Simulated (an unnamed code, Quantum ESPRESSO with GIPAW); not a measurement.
# ⁴³Ca MAS NMR of Ca₃(PO₄)₂ at two fields

Ca₃(PO₄)₂, monoclinic, space group C2 (No. 5). Shieldings were computed by the GIPAW method with PBEsol in Quantum ESPRESSO, after the atoms had been relaxed in the given cell. The field gradients at the nuclei come from a PBEsol calculation by the unnamed code on the same atoms. A straight line, fitted to 5 measured shifts of other solids with a scatter of 6.0 ppm, turns shielding into shift; the zero is Ca²⁺ in water. ⁴³Ca has spin 7/2. Drawn is its central transition under fast spinning, to second order in the quadrupolar coupling, with 2.0 ppm of broadening; dotted lines mark the isotropic shifts.

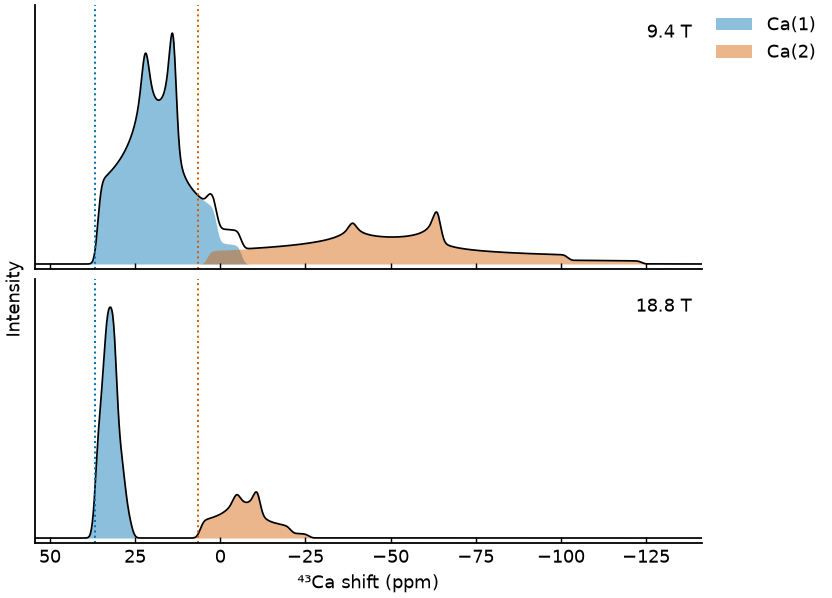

| site | neighbours | atoms in the computed cell | shift (ppm) | C_Q (MHz) | η |
| --- | --- | --- | --- | --- | --- |
| Ca(1) | six O at 2.26 to 2.59 Å | 2 | 36.9 | 2.15 | 0.60 |
| Ca(2) | eight O at 2.37 to 3.05 Å | 1 | 6.5 | 3.74 | 0.61 |

The steps and horns of the line aren't separate sites; they belong to crystallites turned differently against the field. The second-order effect pulls the line to the right of its isotropic position, the centre of gravity of Ca(2) by 55.1 ppm at 9.4 T and by 13.8 ppm at 18.8 T. In ppm it falls with the square of the field, so the line also narrows by the same factor, 4.0. Ca(2) has the larger coupling and therefore the broader line of the two. The run says nothing on whether this crystal structure is the stable one.

Measured cost of this study's runs, whether or not they are used above (PBEsol, Ca3P2O8, 13 atoms, k-mesh 4×4×3), on shared hosts:

| program | run | cutoff | hardware | wall time |
| --- | --- | --- | --- | --- |
| unnamed code | SCF and fields at the nuclei | 420 eV | 4 threads of Arm Neoverse V1 | 5.2 s |

Each time is that of one step. Some steps read the files of earlier runs, which need not all be listed here.

[This study's Quantum ESPRESSO runs used a patched development version (8.0dev).]
